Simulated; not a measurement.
## The vacancy V_Se in ZnSe (F-43m) at charge +2

How does the lattice of ZnSe (F-43m) respond to V_Se at charge +2, and which states lie at the filling edge? The model is a cell of 54 host atoms with 1 Se taken out.

Calculated with an electronic-structure code; plane-wave PAW DFT, r2SCAN; relaxation and single points of a defect supercell at fixed charge in a uniform background.

### Step 1. The starting structure

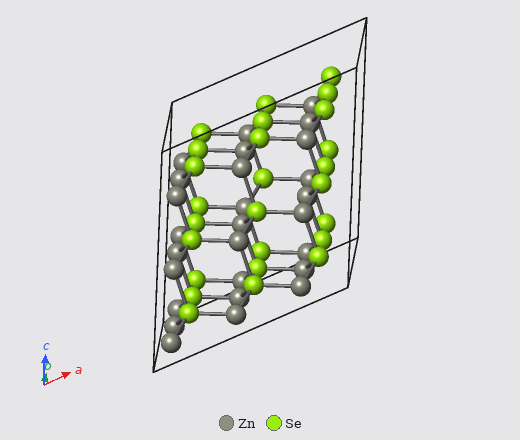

The cell as given, slightly off an axis (zinc grey, selenium green).

The cell holds 53 atoms: 27 Zn and 26 Se. Cell: a = 12.017 Å, b = 12.017 Å, c = 12.017 Å, α = 60.0°, β = 60.0°, γ = 60.0°. It derives from ZnSe (space group F-43m). Nearest the centre at fractional (0.417, 0.417, 0.417): Zn44 at 2.45 Å, Zn28 at 2.45 Å, Zn32 at 2.45 Å, Zn27 at 2.45 Å, Se33 at 4.01 Å, Se45 at 4.01 Å, Se29 at 4.01 Å, Se16 at 4.01 Å. The cell carries charge +2.

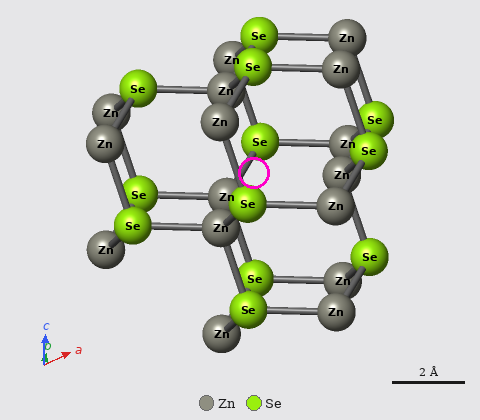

The atoms within 5 Å of the centre. A ring marks the centre wherever it is empty.

Screening for the image-charge correction: ε∞ = 7.48, ε0 = 10.54, computed on the host (DFPT, PBEsol, on the r2SCAN cell), and a cell off the functional's own equilibrium shifts the ionic part.

The cell's shortest repeat is 12.0 Å.

### Step 2. Relaxing the atoms, r2SCAN

Random displacements of about 0.05 Å break the site symmetry at the start, so that the relaxation can reach a distorted minimum if there is one. Forces are taken at one point at (¼, ¼, ¼). The cell holds 2 electrons fewer than the neutral one, with a uniform background that keeps it neutral on the whole.

Input file qp2.relax/input.yaml:

```yaml
crystal:
  lattice:
    - [0.0, 8.4973275, 8.4973275]
    - [8.4973275, 0.0, 8.4973275]
    - [8.4973275, 8.4973275, 0.0]
  atoms:
    - { symbol: Zn, position: [0.0, 0.0, 0.0] }
    - { symbol: Se, position: [0.08333333, 0.08333333, 0.08333333] }
    - { symbol: Zn, position: [0.0, 0.0, 0.33333333] }
    - { symbol: Se, position: [0.08333333, 0.08333333, 0.41666667] }
    - { symbol: Zn, position: [0.0, 0.0, 0.66666667] }
    - { symbol: Se, position: [0.08333333, 0.08333333, 0.75] }
    - { symbol: Zn, position: [0.0, 0.33333333, 0.0] }
    - { symbol: Se, position: [0.08333333, 0.41666667, 0.08333333] }
    - { symbol: Zn, position: [0.0, 0.33333333, 0.33333333] }
    - { symbol: Se, position: [0.08333333, 0.41666667, 0.41666667] }
    - { symbol: Zn, position: [0.0, 0.33333333, 0.66666667] }
    - { symbol: Se, position: [0.08333333, 0.41666667, 0.75] }
    - { symbol: Zn, position: [0.0, 0.66666667, 0.0] }
    - { symbol: Se, position: [0.08333333, 0.75, 0.08333333] }
    - { symbol: Zn, position: [0.0, 0.66666667, 0.33333333] }
    - { symbol: Se, position: [0.08333333, 0.75, 0.41666667] }
    - { symbol: Zn, position: [0.0, 0.66666667, 0.66666667] }
    - { symbol: Se, position: [0.08333333, 0.75, 0.75] }
    - { symbol: Zn, position: [0.33333333, 0.0, 0.0] }
    - { symbol: Se, position: [0.41666667, 0.08333333, 0.08333333] }
    - { symbol: Zn, position: [0.33333333, 0.0, 0.33333333] }
    - { symbol: Se, position: [0.41666667, 0.08333333, 0.41666667] }
    - { symbol: Zn, position: [0.33333333, 0.0, 0.66666667] }
    - { symbol: Se, position: [0.41666667, 0.08333333, 0.75] }
    - { symbol: Zn, position: [0.33333333, 0.33333333, 0.0] }
    - { symbol: Se, position: [0.41666667, 0.41666667, 0.08333333] }
    - { symbol: Zn, position: [0.33333333, 0.33333333, 0.33333333] }
    - { symbol: Zn, position: [0.33333333, 0.33333333, 0.66666667] }
    - { symbol: Se, position: [0.41666667, 0.41666667, 0.75] }
    - { symbol: Zn, position: [0.33333333, 0.66666667, 0.0] }
    - { symbol: Se, position: [0.41666667, 0.75, 0.08333333] }
    - { symbol: Zn, position: [0.33333333, 0.66666667, 0.33333333] }
    - { symbol: Se, position: [0.41666667, 0.75, 0.41666667] }
    - { symbol: Zn, position: [0.33333333, 0.66666667, 0.66666667] }
    - { symbol: Se, position: [0.41666667, 0.75, 0.75] }
    - { symbol: Zn, position: [0.66666667, 0.0, 0.0] }
    - { symbol: Se, position: [0.75, 0.08333333, 0.08333333] }
    - { symbol: Zn, position: [0.66666667, 0.0, 0.33333333] }
    - { symbol: Se, position: [0.75, 0.08333333, 0.41666667] }
    - { symbol: Zn, position: [0.66666667, 0.0, 0.66666667] }
    - { symbol: Se, position: [0.75, 0.08333333, 0.75] }
    - { symbol: Zn, position: [0.66666667, 0.33333333, 0.0] }
    - { symbol: Se, position: [0.75, 0.41666667, 0.08333333] }
    - { symbol: Zn, position: [0.66666667, 0.33333333, 0.33333333] }
    - { symbol: Se, position: [0.75, 0.41666667, 0.41666667] }
    - { symbol: Zn, position: [0.66666667, 0.33333333, 0.66666667] }
    - { symbol: Se, position: [0.75, 0.41666667, 0.75] }
    - { symbol: Zn, position: [0.66666667, 0.66666667, 0.0] }
    - { symbol: Se, position: [0.75, 0.75, 0.08333333] }
    - { symbol: Zn, position: [0.66666667, 0.66666667, 0.33333333] }
    - { symbol: Se, position: [0.75, 0.75, 0.41666667] }
    - { symbol: Zn, position: [0.66666667, 0.66666667, 0.66666667] }
    - { symbol: Se, position: [0.75, 0.75, 0.75] }
  host:
    repeats: [3, 3, 3]
    atoms:
      - { symbol: Zn, position: [0.0, 0.0, 0.0] }
      - { symbol: Se, position: [0.25, 0.25, 0.25] }
total_charge: 2
basis:
  ecutwfc: 500
  xc_grid: 2
hamiltonian:
  xc: r2scan
  pseudopotentials: { kind: paw, paw: { folder: soft_1 } }
kpoints:
  mp_grid: { grid: [1, 1, 1], shift: [0.25, 0.25, 0.25] }
scf:
  occupations: { method: fixed }
  max_iter: 100
output:
  forces: true
  charged_corrections:
    epsilon: 7.48
    static_epsilon: 10.54
    defect_position: [0.416667, 0.416667, 0.416667]
relax:
  f_tol: 0.02
  max_steps: 80
  random_displacement: { amplitude: 0.05, seed: 5559 }
checkpoint:
  write: "../qp2.relax.run"
  compress: false
  write_wavefunctions: true
  write_every: 100000
```

Started as:

```console
dft run input.yaml --threads 6 --pin off --max-ram 37683MiB --backend cuda --events-out ev --progress --plain --runs-dir out
```

Numbers of over 12 decimals in the logs are rounded to 6 here.

Output:

```text
[... repeated set-up lines and file paths are left out, and long positions are rounded to six places ...]
Engine: dft, x86_64-unknown-linux-gnu
Pseudopotentials: kind: paw
Pseudopotential: Zn, paw, valence charge 12, recommended cutoff 500 eV (meta_gga), soft_1/Zn.paw
Pseudopotential: Se, paw, valence charge 16, recommended cutoff 500 eV (meta_gga), soft_1/Se.paw
Functional definition: r2SCAN
  parameter k0 = 0.174
  parameter k1 = 0.065
  parameter a1 = 4.9479
  exchange = r2scan_x(k0 = k0, k1 = k1, a1 = a1)
  correlation = r2scan_c
device memory: the entry about to start is reckoned to put 6.6 GiB on a device that reports 78.0 GiB free
GPU FFT provider: cuFFT
GPU libraries: cuBLAS 13.8.2, cuFFT 12.4.0, cuSOLVER 12.3.4
Crystal: 53 atoms, lattice volume = 1227.092 Å³
Basis set: ecut = 500 eV, 30923 PW (Γ), exchange–correlation on 180×180×180 points (8 copies of the dense FFT grid, shifted against one another)
Bands: 443, of which v1, the nominal top of the filled ones, is band 369 counted from 1 (368 counted from 0)
Symmetry: 1 space group operations
k-points: 1
Non-local potential: Zn, projectors of the file, l = 0: 2, l = 1: 2, l = 2: 3, l = 3: 1
Non-local potential: Se, projectors of the file, l = 0: 2, l = 1: 2, l = 2: 3, l = 3: 1
PAW form: soft (Blöchl's): semilocal exchange-correlation on the pseudo side does not see the compensation charge
PAW frozen core: Zn, regenerated for the run's functional (the file was generated under x = pbe(κ = 0.804, μ = 0.219515), c = pbe(β = 0.066725))
PAW frozen core: Se, regenerated for the run's functional (the file was generated under x = pbe(κ = 0.804, μ = 0.219515), c = pbe(β = 0.066725))
PAW one-centre angular grid: Zn, 590 points (default); XC on 160 Gauss nodes
PAW one-centre angular grid: Se, 590 points (default); XC on 160 Gauss nodes
Initial density: superposition of atomic densities (chi_scale 0.1, normalization cell, long waves kept (reshape's long-wave potential 0.19 eV rms))
Initial wavefunctions: pseudopotential atomic-orbital guess
GPU buffer pool allocated for 729000 grid points (all kernels)
GPU transforms: local potential and band sums: pruned to the plane-wave sphere, on 90×90×90
Functional: x = r2scan, c = r2scan; τ floored in thin density (d = 2e-4 eV/Å³)
SCF iter   1: F=—  HF=-232287.634927 eV  |F-HF|=—  |Δ(HF+E_count)|=         —  Δρ=8.00e-2  dr2=4.31e1  dr2_τ=1.88e-1  ethr=3.10e-3  ⟨swp⟩=4.0  Hψ=1478  notcnv=0  defer=70
preconditioner: auto → Resta (q_TF=auto, 2.507 Å⁻¹)  ε∞=4.3  [insulator: Δε(μ)=0.673 eV  Ē_g=12.845 eV  n_scr=330 (ndim 8)  ℏωp=23.2 eV  f_vac=0.067  ε∞_Penn≈4.3]
SCF iter   2: F=—  HF=-232276.930709 eV  |F-HF|=—  |Δ(HF+E_count)|=    1.07e1  Δρ=1.80e-2  dr2=3.24e0  dr2_τ=8.33e-2  ethr=3.10e-3  ⟨swp⟩=2.0  Hψ=710  notcnv=0  defer=70
SCF iter   3: F=—  HF=-232276.048663 eV  |F-HF|=—  |Δ(HF+E_count)|=   8.82e-1  Δρ=1.36e-2  dr2=1.83e0  dr2_τ=1.11e-2  ethr=4.39e-4  ⟨swp⟩=3.0  Hψ=590  notcnv=0  defer=72
SCF iter   4: F=—  HF=-232276.096702 eV  |F-HF|=—  |Δ(HF+E_count)|=   4.80e-2  Δρ=5.38e-3  dr2=2.30e-1  dr2_τ=1.92e-3  ethr=2.48e-4  ⟨swp⟩=3.0  Hψ=709  notcnv=0  defer=72
SCF iter   5: F=—  HF=-232276.192617 eV  |F-HF|=—  |Δ(HF+E_count)|=   9.59e-2  Δρ=1.91e-3  dr2=3.61e-2  dr2_τ=2.71e-4  ethr=3.12e-5  ⟨swp⟩=3.0  Hψ=584  notcnv=0  defer=72
SCF iter   6: F=—  HF=-232276.185884 eV  |F-HF|=—  |Δ(HF+E_count)|=   6.73e-3  Δρ=1.01e-3  dr2=7.15e-3  dr2_τ=6.13e-5  ethr=4.90e-6  ⟨swp⟩=3.0  Hψ=590  notcnv=0  defer=72
SCF iter   7: F=—  HF=-232276.184918 eV  |F-HF|=—  |Δ(HF+E_count)|=   9.66e-4  Δρ=2.14e-4  dr2=5.28e-4  dr2_τ=9.49e-6  ethr=9.69e-7  ⟨swp⟩=2.0  Hψ=707  notcnv=0  defer=72
SCF iter   8: F=—  HF=-232276.185354 eV  |F-HF|=—  |Δ(HF+E_count)|=   4.36e-4  Δρ=1.03e-4  dr2=9.96e-5  dr2_τ=1.26e-6  ethr=7.16e-8  ⟨swp⟩=2.0  Hψ=614  notcnv=0  defer=72
SCF iter   9: F=-232276.185366 eV  HF=-232276.185369 eV  |F-HF|=2.98e-6  |Δ(HF+E_count)|=   1.56e-5  Δρ=2.81e-5  dr2=7.44e-6  dr2_τ=9.58e-8  ethr=1.36e-9  ⟨swp⟩=3.0  Hψ=1920  notcnv=0
SCF 1 converged in 9 iterations: F = -232276.185366 eV  dr2 = 7.44e-6
  greatest PAW one-centre occupation: 1.000 electrons in one spin orbital (limit 2), on the Se atom at site 15 (counted from 0), in its partial waves of l = 2
relax step   1: F+E_penalty+E_count = -232276.18536629 eV  Δ(F+E_penalty+E_count) = +0.000e0 eV  max|allowed force component| = 1.171e0 eV/Å  Δτ_max = 0.0000 Å  (9 SCF iters, dr2 threshold 1.00e-5 eV, accepted)
[... the SCF cycles and remarks between the steps are left out from here to the last step ...]
relax step   2: F+E_penalty+E_count = -232277.63787005 eV  Δ(F+E_penalty+E_count) = -1.453e0 eV  max|allowed force component| = 7.838e-1 eV/Å  Δτ_max = 0.1948 Å  (7 SCF iters, dr2 threshold 8.58e-5 eV, accepted)
relax step   3: F+E_penalty+E_count = -232278.40158985 eV  Δ(F+E_penalty+E_count) = -7.637e-1 eV  max|allowed force component| = 3.257e-1 eV/Å  Δτ_max = 0.1988 Å  (8 SCF iters, dr2 threshold 3.84e-5 eV, accepted)
relax step   4: F+E_penalty+E_count = -232278.64273387 eV  Δ(F+E_penalty+E_count) = -2.411e-1 eV  max|allowed force component| = 7.058e-2 eV/Å  Δτ_max = 0.1850 Å  (8 SCF iters, dr2 threshold 1.83e-5 eV, accepted)
SCF iter   1: F=—  HF=-232278.547412 eV  |F-HF|=—  |Δ(HF+E_count)|=         —  Δρ=2.44e-3  dr2=6.06e-2  dr2_τ=1.01e-1  ethr=7.87e-5  ⟨swp⟩=7.0  Hψ=999  notcnv=0  defer=72
SCF iter   2: F=—  HF=-232278.651183 eV  |F-HF|=—  |Δ(HF+E_count)|=   1.04e-1  Δρ=1.15e-3  dr2=6.42e-3  dr2_τ=2.05e-4  ethr=8.21e-6  ⟨swp⟩=3.0  Hψ=735  notcnv=0  defer=72
SCF iter   3: F=—  HF=-232278.653368 eV  |F-HF|=—  |Δ(HF+E_count)|=   2.19e-3  Δρ=4.04e-4  dr2=9.71e-4  dr2_τ=1.73e-5  ethr=8.70e-7  ⟨swp⟩=2.0  Hψ=588  notcnv=0  defer=72
SCF iter   4: F=—  HF=-232278.652425 eV  |F-HF|=—  |Δ(HF+E_count)|=   9.43e-4  Δρ=1.61e-4  dr2=3.01e-4  dr2_τ=2.02e-6  ethr=1.32e-7  ⟨swp⟩=2.0  Hψ=672  notcnv=0  defer=72
SCF iter   5: F=—  HF=-232278.652342 eV  |F-HF|=—  |Δ(HF+E_count)|=   8.35e-5  Δρ=5.16e-5  dr2=1.07e-4  dr2_τ=4.11e-7  ethr=4.08e-8  ⟨swp⟩=2.0  Hψ=586  notcnv=0  defer=70
SCF iter   6: F=—  HF=-232278.654229 eV  |F-HF|=—  |Δ(HF+E_count)|=   1.89e-3  Δρ=1.42e-5  dr2=9.95e-6  dr2_τ=5.81e-8  ethr=1.45e-8  ⟨swp⟩=2.0  Hψ=677  notcnv=0  defer=70
SCF iter   7: F=—  HF=-232278.654239 eV  |F-HF|=—  |Δ(HF+E_count)|=   9.60e-6  Δρ=1.13e-5  dr2=2.40e-6  dr2_τ=2.19e-8  ethr=1.35e-9  ⟨swp⟩=2.0  Hψ=723  notcnv=0  defer=70
SCF iter   8: F=—  HF=-232278.654242 eV  |F-HF|=—  |Δ(HF+E_count)|=   2.88e-6  Δρ=5.62e-6  dr2=6.66e-7  dr2_τ=4.85e-9  ethr=3.25e-10  ⟨swp⟩=2.0  Hψ=714  notcnv=0  defer=70
SCF iter   9: F=—  HF=-232278.654243 eV  |F-HF|=—  |Δ(HF+E_count)|=   1.07e-6  Δρ=4.42e-6  dr2=2.04e-7  dr2_τ=1.44e-9  ethr=9.02e-11  ⟨swp⟩=2.0  Hψ=586  notcnv=0  defer=70
SCF iter  10: F=-232278.654243 eV  HF=-232278.654243 eV  |F-HF|=8.56e-9  |Δ(HF+E_count)|=   5.86e-8  Δρ=1.67e-6  dr2=2.54e-8  dr2_τ=3.31e-10  ethr=1.36e-11  ⟨swp⟩=4.0  Hψ=1398  notcnv=0
SCF 5 converged in 10 iterations: F = -232278.654243 eV  dr2 = 2.54e-8
relax step   5: F+E_penalty+E_count = -232278.65424284 eV  Δ(F+E_penalty+E_count) = -1.151e-2 eV  max|allowed force component| = 1.966e-2 eV/Å  Δτ_max = 0.0459 Å  (10 SCF iters, accepted)
NSCF: frozen V_eff on 1 k-points
the band table was solved once a step of the walk had ended and its energy, with any forces and stress, was formed, with the checks that follow a solve (1993 applications of the Hamiltonian). They found nothing against the state; [...]
iter 1 solved again at ethr=3.75e-12 eV; its pass at ethr=3.10e-3 eV (dr2=2.77e-8 eV) is discarded
SCF iter   1: F=—  HF=-232278.654243 eV  |F-HF|=—  |Δ(HF+E_count)|=         —  Δρ=1.67e-6  dr2=2.54e-8  dr2_τ=3.32e-10  ethr=3.75e-12  ⟨swp⟩=2.0  Hψ=1470  notcnv=0
SCF iter   2: F=-232278.654243 eV  HF=-232278.654243 eV  |F-HF|=9.11e-9  |Δ(HF+E_count)|=   1.80e-9  Δρ=7.72e-7  dr2=7.34e-9  dr2_τ=1.16e-10  ethr=3.44e-12  ⟨swp⟩=4.0  Hψ=1098  notcnv=0
SCF 6 converged in 2 iterations: F = -232278.654243 eV  dr2 = 7.34e-9
NSCF: frozen V_eff on 1 k-points
the band table was solved once a step of the walk had ended and its energy, with any forces and stress, was formed, with the checks that follow a solve (1601 applications of the Hamiltonian). They found nothing against the state; [...]
SCF converged after 2 iterations
Free energy (F): -232278.654243 eV
Harris-Foulkes:  -232278.654243 eV  (|F-HF|=9.11e-9)
Internal energy: -232278.654243 eV  (E = F + TS)
E sigma→0 (E₀):  -232278.654243 eV
Fermi energy:    5.929749 eV
--- Per-component energies (eV) ---
  E_band       = -10722.620787
  E_kinetic    = 6821.694628
  E_local      = -132618.882656  (includes V_loc(G=0)·N_el)
  E_nonlocal   = 13107.855206
  E_hartree    = 61322.323092
  E_xc         = -3969.655811
  E_vxc        = -3884.612910  (∫ρ·V_xc dr)
  E_paw        = -107428.406162  (= ΣΔE_a)
  E_vpaw       = -16987.098165  (= ΣTr[D̂ρ^β])
  E_aug_tail   = 0.001906  (compensation charges beyond the density's cutoff)
  E_vtau       = 193.767242  (kinetic-family band-sum trace: ∫τ·v_τ [+ j·A + Jᵃ·Aᵃ] dr)
  E_ewald      = -69462.770030
  E_core_change = -50.814415  (= ΣΔE_core)
  E_smearing   = -0.000000  (= −TS)
  E_closure    = 0.000000  (closes the sum)
  E_deformation_potential = 23.984192  (in the stress; not in F)
  Σ components = -232278.654243   (vs F -232278.654243, Δ=0.00e0)
--- Forces (eV/Å), atoms counted from 1 ---
  atom   1  Zn     0.00796279     0.00482592     0.01150474
  atom   2  Se    -0.00241694     0.00142440    -0.00711404
  [... 9 atoms left out ...]
  atom  12  Se     0.00698149    -0.01208699    -0.00443702
  [... 13 atoms left out ...]
  atom  26  Se    -0.01211384    -0.00603050     0.00278809
  atom  27  Zn    -0.00264118     0.00105495    -0.00184701
  atom  28  Zn     0.00797992     0.00829671     0.00461196
  atom  29  Se    -0.01026249    -0.01057558     0.00069505
  [... 1 atom left out ...]
  atom  31  Se    -0.01479763    -0.01058046    -0.01122400
  atom  32  Zn     0.00149366    -0.00032417     0.00993423
  atom  33  Se    -0.00768889    -0.00549283    -0.00646662
  [... 10 atoms left out ...]
  atom  44  Zn     0.00766876     0.00763240     0.00775117
  atom  45  Se    -0.00413311    -0.01027453    -0.00411960
  [... 8 atoms left out ...]
  max |Σ_I F_I| component: 1.62e-4 eV/Å
--- Charged-cell corrections in eV (Makov–Payne, q = +2.000 e, ε = 10.540) ---
  F (periodic)     = -232278.654243  (uncorrected; the corrections below are reported, never added to it)
  E_corr1          = +0.737149  (monopole, q²α_M/2εL)
  F Makov-Payne    = -232277.917094  (F + E_corr1; no measured alignment; for a localised charge, not one spread in a band: unchecked)
  no potential alignment in this run, which stands beside a crystal: run the host's input off dft write-host-input, and read the two finished runs by dft place-levels (neither reads a slab, a wire or a sheet, whose cell leaves a vacuum)
--- Band table (eV) ---
  k-point 0: bands = ["-41.6807", "-41.6793", "-41.6788", "-41.6780", [... 435 left out ...] "14.0111", "14.0140", "14.1681", "14.1716"]
--- Relaxed structure (5 steps of the walk, 5 accepted, 0 SCFs on fresh bases) ---
  F+E_penalty+E_count = -232278.65424284 eV   max|allowed force component| = 1.966e-2 eV/Å
  atoms:
    - { symbol: Zn, position: [-0.000132, 0.000162, 0.000980] }
    - { symbol: Se, position: [0.082775, 0.083263, 0.083683] }
    [... 9 atoms left out ...]
    - { symbol: Se, position: [0.079687, 0.418389, 0.749263] }
    [... 13 atoms left out ...]
    - { symbol: Se, position: [0.418224, 0.418597, 0.080489] }
    - { symbol: Zn, position: [0.313016, 0.313460, 0.314256] }
    - { symbol: Zn, position: [0.313544, 0.313981, 0.726370] }
    - { symbol: Se, position: [0.418658, 0.419068, 0.749902] }
    [... 1 atom left out ...]
    - { symbol: Se, position: [0.418032, 0.748908, 0.080485] }
    - { symbol: Zn, position: [0.313584, 0.725783, 0.314457] }
    - { symbol: Se, position: [0.418635, 0.749266, 0.419592] }
    [... 10 atoms left out ...]
    - { symbol: Zn, position: [0.725512, 0.313777, 0.314382] }
    - { symbol: Se, position: [0.748845, 0.418942, 0.419578] }
    [... 8 atoms left out ...]
```

Wall time 14 s (1 × NVIDIA H100 80GB HBM3 with 6 threads of AMD EPYC 7R13 (Zen 3), shared host); peak memory 2.2 GiB.

Relaxation path:

| step | energy less that of the first step (eV) | largest force component (eV/Å) |
| --- | --- | --- |
| 1 | 0.0000 | 1.1714 |
| 2 | -1.4525 | 0.7838 |
| 3 | -2.2162 | 0.3257 |
| 4 | -2.4574 | 0.0706 |
| 5 | -2.4689 | 0.0197 |

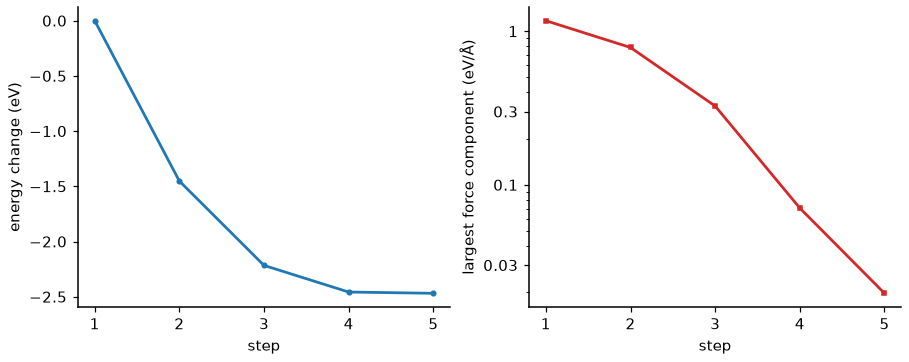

Energy and largest force along the relaxation.

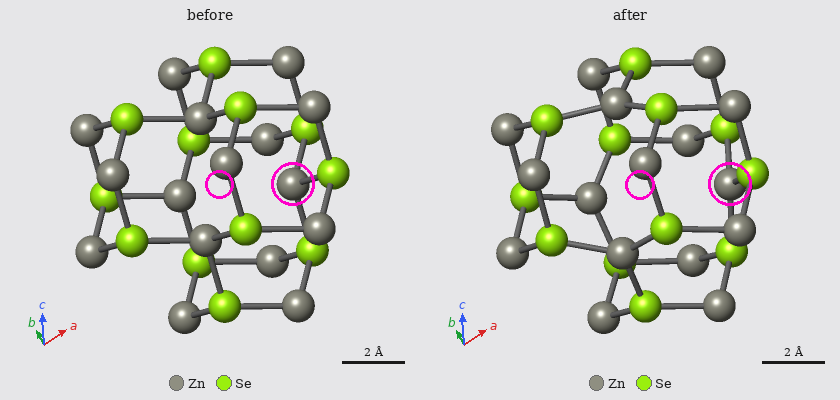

Before and after: the atoms that start within 5 Å of the centre. Zn44, which moves most, is ringed if it is among them. A ring with no atom in it marks the empty centre.

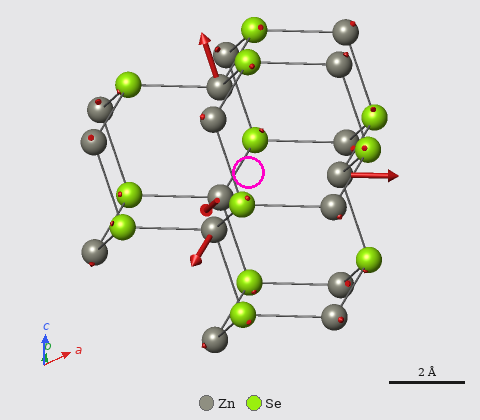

Displacements in the relaxation from the typed sites near the centre, exaggerated, the mean shift taken out; the longest in the cell stands for 0.58 Å. A ring marks the centre wherever it is empty.

The atoms that moved most (Å, from the sites as typed, ahead of the random displacement, the mean shift of all atoms taken out):

| atom | dx | dy | dz | length |
| --- | --- | --- | --- | --- |
| Zn44 | -0.331 | 0.338 | 0.338 | 0.582 |
| Zn27 | -0.335 | -0.335 | -0.337 | 0.582 |
| Zn28 | 0.339 | 0.339 | -0.328 | 0.581 |
| Zn32 | 0.338 | -0.329 | 0.339 | 0.581 |
| Zn46 | -0.010 | 0.057 | -0.008 | 0.058 |
| Zn17 | 0.054 | 0.015 | 0.017 | 0.058 |
| Zn34 | 0.057 | -0.010 | -0.008 | 0.058 |
| Zn48 | 0.015 | 0.015 | 0.053 | 0.057 |

The largest force component ends at 0.0197 eV/Å, within the tolerance of 0.02 eV/Å. The energy fell by 2.47 eV, counted from the randomly displaced start.

The atoms nearest to the centre after the run:

| atom | distance (Å) |
| --- | --- |
| Zn44 | 3.030 |
| Zn32 | 3.033 |
| Zn27 | 3.035 |
| Zn28 | 3.039 |
| Se43 | 4.013 |
| Se31 | 4.016 |
| Se39 | 4.016 |
| Se26 | 4.019 |
| Se16 | 4.020 |
| Se24 | 4.021 |
| Se45 | 4.023 |
| Se12 | 4.023 |
| Se33 | 4.026 |
| Se22 | 4.027 |
| Se10 | 4.029 |
| Se29 | 4.031 |

(Continued in part 2 of 2.)

[Logs are printed without paths, hosts, clocks, repeated set-up lines and the standing remarks that a program may print on its own settings, such as how far it seeks lower states.]

[Hosts, paths, dates, database ids (printed as entryN), source tags and the programs' standing remarks are cut or masked in the printed files.]

[A defect's name tells the site on which it was built; relaxed atoms can leave that site.]

[For some hosts the program warned that the k-mesh of the response run may be too coarse for force constants and the static dielectric constant; such warnings are not shown here.]
